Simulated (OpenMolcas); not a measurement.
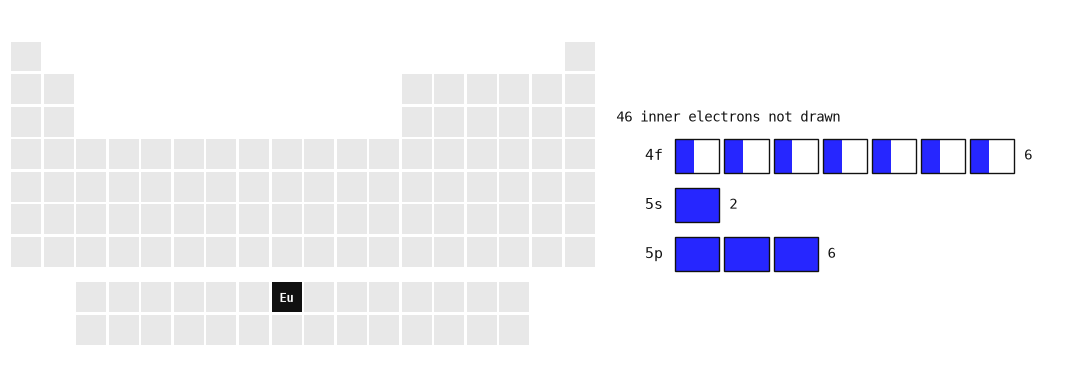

Fig. 1: Left, the place of europium in the periodic table; right, the outer shells of the leading configuration of the lowest level: a box for each of the 2l + 1 orbitals, shaded by the share of the shell that is filled, with the electron count at the right.

# Multiconfigurational calculation for Eu³⁺ (part 1 of 2)

- system: Eu³⁺, among 3 point charges of −1 e at 2.67 Å, trigonal planar (D3h), whose field is part of the energies.
- method: state-averaged CASSCF, active space 6 electrons in the shell 4f, basis ANO-RCC-VDZP, DKH2 scalar Hamiltonian, spin-orbit coupling by RASSI with atomic mean-field integrals (OpenMolcas)

## Summary

| quantity | value |
| --- | --- |
| outcome | converged |
| energy of the lowest spin-free term | −10835.31372 hartree |
| energy of the lowest spin-orbit level | −10835.32970 hartree |
| largest spread among components of a term | 0.3 cm⁻¹ |
| hardware | 1 thread of Arm Neoverse V1, 24 GiB of memory available, shared host |
| wall time | 62 s |

## Notes

Without dynamic correlation the splittings between terms come out too large, often by 20 to 50 %. Caveats: high states of lower spin left out of the spin-orbit mixing; point charges have no covalency; spin-free states above about 45,000 cm⁻¹ are left out of the spin-orbit step.

## The input
```
&GATEWAY
Coord
1

Eu 0.0 0.0 0.0
Basis=ANO-RCC-VDZP
Group=NoSym
NoMove
AngMom=0.0 0.0 0.0
AMFI
XField
3 Angstrom 0
2.670000 0.000000 0.000000 -1.000000
-1.335000 2.312288 0.000000 -1.000000
-1.335000 -2.312288 0.000000 -1.000000
&SEWARD
&RASSCF
FileOrb=start.orb
Symmetry=1
Spin=7
nActEl=6 0 0
Inactive=27
Ras2=7
CIRoot=7 7 1
SDav=7
CIMx=300
Iter=120 100
PrWF=0.3
OrbListing=Nothing
MaxOrb=0
>>> COPY $Project.JobIph JOB001
&RASSCF
FileOrb=start.orb
Symmetry=1
Spin=5
nActEl=6 0 0
Inactive=27
Ras2=7
CIRoot=140 140 1
SDav=140
CIMx=300
Iter=120 100
PrWF=0.3
OrbListing=Nothing
MaxOrb=0
CIOnly
>>> COPY $Project.JobIph JOB002
&RASSCF
FileOrb=start.orb
Symmetry=1
Spin=3
nActEl=6 0 0
Inactive=27
Ras2=7
CIRoot=162 162 1
SDav=588
CIMx=300
Iter=120 100
PrWF=0.3
OrbListing=Nothing
MaxOrb=0
CIOnly
>>> COPY $Project.JobIph JOB003
&RASSI
NrOfJobIphs=2 7 77
1 2 3 4 5 6 7
1 2 3 4 5 6 7 8 9 10 11 12 13 14 15 16 17 18 19 20 21 22 23 24 25 26 27
28 29 30 31 32 33 34 35 36 37 38 39 40 41 42 43 44 45 46 47 48 49 50 51
52 53 54 55 56 57 58 59 60 61 62 63 64 65 66 67 68 69 70 71 72 73 74 75
76 77
IphNames
JOB001
JOB002
EJob
SpinOrbit
DIPRint=1.0
SOCoupling=1000.0
Subsets=2
Property=9
'ANGMOM' 1 'ANGMOM' 2 'ANGMOM' 3 'MLTPL  1' 1 'MLTPL  1' 2 'MLTPL  1' 3
'AMFI' 1 'AMFI' 2 'AMFI' 3
SOProperty=3
'ANGMOM' 1 'ANGMOM' 2 'ANGMOM' 3
```

The file start.orb holds starting orbitals from an earlier step. A driver script formed the levels outside the program, from RASSI's spin-orbit matrix and the active-space energies, averaged over the components of each term or state.

Command:
```bash
OMP_NUM_THREADS=1 MOLCAS_MEM=2252 MOLCAS_PROJECT=a pymolcas a.inp > a.log  # once for each step of the input, in one work folder
```

## Log (extracts)
```
--- SEWARD ---
Basis set label: EU.ANO-RCC...7S6P4D2F1G.

      Electronic valence basis set:
      ------------------
      Associated Effective Charge  63.000000 au
      Associated Actual Charge     63.000000 au
      Nuclear Model: Point charge

      Shell  nPrim  nBasis  Cartesian Spherical Contaminant
         s      25       7        X
         p      22       6        X
         d      15       4                 X
         f      11       2                 X
         g       4       1                 X
                  Relativistic Douglas-Kroll-Hess integrals:
                    - DKH order of Hamiltonian: 2
                    - DKH order of Properties : 0
                  Atomic mean-field integrals
--- RASSCF ---
Wave function specifications:
      -----------------------------

      Number of closed shell electrons          54
      Number of electrons in active shells       6
      Max number of holes in RAS1 space          0
      Max nr of electrons in RAS3 space          0
      Number of inactive orbitals               27
      Number of active orbitals                  7
      Number of secondary orbitals              34
      Spin quantum number                      3.0
      State symmetry                             1
Orbital specifications:
      -----------------------

      Symmetry species                           1
                                                 a
      Frozen orbitals                            0
      Inactive orbitals                         27
      Active orbitals                            7
      RAS1 orbitals                              0
      RAS2 orbitals                              7
      RAS3 orbitals                              0
      Secondary orbitals                        34
      Deleted orbitals                           0
      Number of basis functions                 68
      Number of CSFs                             7
      Number of root(s) required                 7
      Iter CI   SX   CI       RASSCF       Energy    max ROT     max BLB   max BLB  Level Ln srch  Step   QN
          iter iter root      energy       change     param      element    value   shift minimum  type update
 Nr of preliminary CI iterations:   1
      Total energies have been shifted. Add               -10000.00 au
        1   1    7    0  -835.15059563    0.00E+00   9.42E-02   25  40 1 -3.00E-01*  0.00   0.00    SX    NO
        2   1    8    0  -835.25911483   -1.09E-01* -6.81E-02   19  48 1 -1.48E-01*  0.37   0.00    SX    NO
        3   1    8    0  -835.29395588   -3.48E-02* -4.16E-02   18  42 1  9.58E-02*  0.12   0.00    SX    NO
        4   1    8    0  -835.30215230   -8.20E-03*  3.03E-02   27  42 1  6.03E-02*  0.28   0.00    SX    NO
        5   1    7    0  -835.30734021   -5.19E-03*  1.16E-02   18  42 1  4.33E-02*  0.17   0.60    QN   YES
        6   1    6    0  -835.31150792   -4.17E-03* -3.74E-04   18  42 1  2.36E-03*  0.21   1.04    QN   YES
        7   1    5    0  -835.31151362   -5.70E-06* -8.01E-05   26  43 1 -1.41E-04*  0.21   1.02    QN   YES
        8   1    5    0  -835.31151365   -3.14E-08*  3.54E-05   25  47 1  5.63E-05   0.21   1.13    QN   YES
        9   1    4    0  -835.31151365   -5.40E-09  -7.34E-06   20  49 1 -1.50E-05   0.21   1.01    QN   YES
      Convergence after  9 iterations
       10   1    4    0  -835.31151365   -2.06E-10  -7.34E-06   21  50 1 -1.76E-06   0.21   1.01    QN   YES
      Natural orbitals and occupation numbers for root  1
      sym 1:   1.000000   1.000000   1.000000   1.000000   1.000000   1.000000   0.000000
      Natural orbitals and occupation numbers for root  2
      sym 1:   0.000000   1.000000   1.000000   1.000000   1.000000   1.000000   1.000000
      Natural orbitals and occupation numbers for root  3
      sym 1:   1.000000   1.000000   1.000000   1.000000   1.000000   0.000000   1.000000
::    RASSCF root number  1 Total energy: -10835.31371920
::    RASSCF root number  2 Total energy: -10835.31360228
::    RASSCF root number  3 Total energy: -10835.31137333
::    RASSCF root number  4 Total energy: -10835.31137333
::    RASSCF root number  5 Total energy: -10835.31030067
::    RASSCF root number  6 Total energy: -10835.31030067
::    RASSCF root number  7 Total energy: -10835.30992610
--- RASSCF ---
Wave function specifications:
      -----------------------------

      Number of closed shell electrons          54
      Number of electrons in active shells       6
      Max number of holes in RAS1 space          0
      Max nr of electrons in RAS3 space          0
      Number of inactive orbitals               27
      Number of active orbitals                  7
      Number of secondary orbitals              34
      Spin quantum number                      2.0
      State symmetry                             1
Orbital specifications:
      -----------------------

      Symmetry species                           1
                                                 a
      Frozen orbitals                            0
      Inactive orbitals                         27
      Active orbitals                            7
      RAS1 orbitals                              0
      RAS2 orbitals                              7
      RAS3 orbitals                              0
      Secondary orbitals                        34
      Deleted orbitals                           0
      Number of basis functions                 68
      Number of CSFs                           140
      Number of root(s) required               140
      Iter CI   SX   CI       RASSCF       Energy    max ROT     max BLB   max BLB  Level Ln srch  Step   QN
          iter iter root      energy       change     param      element    value   shift minimum  type update
 Nr of preliminary CI iterations:   1
        1   1    0    0-10835.08824043    0.00E+00   0.00E+00   31  56 1 -1.74E-02*  0.00   0.00    SX    NO
      Natural orbitals and occupation numbers for root  1
      sym 1:   0.768645   0.895001   0.906019   0.924640   0.906125   0.824177   0.775393
      Natural orbitals and occupation numbers for root  2
      sym 1:   0.775402   0.824177   0.906383   0.924641   0.905759   0.894999   0.768638
      Natural orbitals and occupation numbers for root  3
      sym 1:   0.925128   0.787373   0.878358   0.769678   0.818439   0.911181   0.909844
::    RASSCF root number  1 Total energy: -10835.20132297
::    RASSCF root number  2 Total energy: -10835.20132297
::    RASSCF root number  3 Total energy: -10835.20077562
::    RASSCF root number  4 Total energy: -10835.20077562
::    RASSCF root number  5 Total energy: -10835.20053151
::    RASSCF root number  6 Total energy: -10835.18518120
::    RASSCF root number  7 Total energy: -10835.18518120
::    RASSCF root number  8 Total energy: -10835.18517495
::    RASSCF root number  9 Total energy: -10835.18517146
::    RASSCF root number 10 Total energy: -10835.18517146
::    RASSCF root number 11 Total energy: -10835.18513424
::    RASSCF root number 12 Total energy: -10835.18512202
::    RASSCF root number 13 Total energy: -10835.18512202
::    RASSCF root number 14 Total energy: -10835.18512069
::    RASSCF root number 15 Total energy: -10835.18510578
::    RASSCF root number 16 Total energy: -10835.18510578
::    RASSCF root number 17 Total energy: -10835.18510115
::    RASSCF root number 18 Total energy: -10835.18508374
::    RASSCF root number 19 Total energy: -10835.18492823
::    RASSCF root number 20 Total energy: -10835.18492823
::    RASSCF root number 21 Total energy: -10835.18457774
::    RASSCF root number 22 Total energy: -10835.18457774
::    RASSCF root number 23 Total energy: -10835.18025035
::    RASSCF root number 24 Total energy: -10835.18025035
::    RASSCF root number 25 Total energy: -10835.17946311
::    RASSCF root number 26 Total energy: -10835.17944178
::    RASSCF root number 27 Total energy: -10835.17892641
::    RASSCF root number 28 Total energy: -10835.17892641
::    RASSCF root number 29 Total energy: -10835.17866069
::    RASSCF root number 30 Total energy: -10835.17866069
--- RASSCF ---
Wave function specifications:
      -----------------------------

      Number of closed shell electrons          54
      Number of electrons in active shells       6
      Max number of holes in RAS1 space          0
      Max nr of electrons in RAS3 space          0
      Number of inactive orbitals               27
      Number of active orbitals                  7
      Number of secondary orbitals              34
      Spin quantum number                      1.0
      State symmetry                             1
Orbital specifications:
      -----------------------

      Symmetry species                           1
                                                 a
      Frozen orbitals                            0
      Inactive orbitals                         27
      Active orbitals                            7
      RAS1 orbitals                              0
      RAS2 orbitals                              7
      RAS3 orbitals                              0
      Secondary orbitals                        34
      Deleted orbitals                           0
      Number of basis functions                 68
      Number of CSFs                           588
      Number of root(s) required               162
      Iter CI   SX   CI       RASSCF       Energy    max ROT     max BLB   max BLB  Level Ln srch  Step   QN
          iter iter root      energy       change     param      element    value   shift minimum  type update
 Nr of preliminary CI iterations:   1
        1   1    0    0-10835.08071872    0.00E+00   0.00E+00   31  56 1 -1.90E-02*  0.00   0.00    SX    NO
      Natural orbitals and occupation numbers for root  1
      sym 1:   0.853704   0.857546   0.860867   0.864537   0.860867   0.857546   0.844934
      Natural orbitals and occupation numbers for root  2
      sym 1:   0.845309   0.868014   0.859571   0.873144   0.859306   0.860866   0.833790
      Natural orbitals and occupation numbers for root  3
      sym 1:   0.845024   0.859561   0.867917   0.873142   0.859551   0.860887   0.833917
::    RASSCF root number  1 Total energy: -10835.10758635
::    RASSCF root number  2 Total energy: -10835.10756962
::    RASSCF root number  3 Total energy: -10835.10756962
::    RASSCF root number  4 Total energy: -10835.10293314
::    RASSCF root number  5 Total energy: -10835.10291710
::    RASSCF root number  6 Total energy: -10835.10291710
::    RASSCF root number  7 Total energy: -10835.10286918
::    RASSCF root number  8 Total energy: -10835.10286918
::    RASSCF root number  9 Total energy: -10835.10281090
::    RASSCF root number 10 Total energy: -10835.10274499
::    RASSCF root number 11 Total energy: -10835.10264753
::    RASSCF root number 12 Total energy: -10835.10264753
::    RASSCF root number 13 Total energy: -10835.10248155
::    RASSCF root number 14 Total energy: -10835.10248155
::    RASSCF root number 15 Total energy: -10835.10226824
::    RASSCF root number 16 Total energy: -10835.10226667
::    RASSCF root number 17 Total energy: -10835.10200525
::    RASSCF root number 18 Total energy: -10835.10200525
::    RASSCF root number 19 Total energy: -10835.10169831
::    RASSCF root number 20 Total energy: -10835.10169831
::    RASSCF root number 21 Total energy: -10835.10135652
::    RASSCF root number 22 Total energy: -10835.10135652
::    RASSCF root number 23 Total energy: -10835.10099850
::    RASSCF root number 24 Total energy: -10835.10099850
::    RASSCF root number 25 Total energy: -10835.10065372
::    RASSCF root number 26 Total energy: -10835.10065372
::    RASSCF root number 27 Total energy: -10835.09785367
::    RASSCF root number 28 Total energy: -10835.09784912
::    RASSCF root number 29 Total energy: -10835.09784912
::    RASSCF root number 30 Total energy: -10835.09783197
```

(Continued in part 2.)
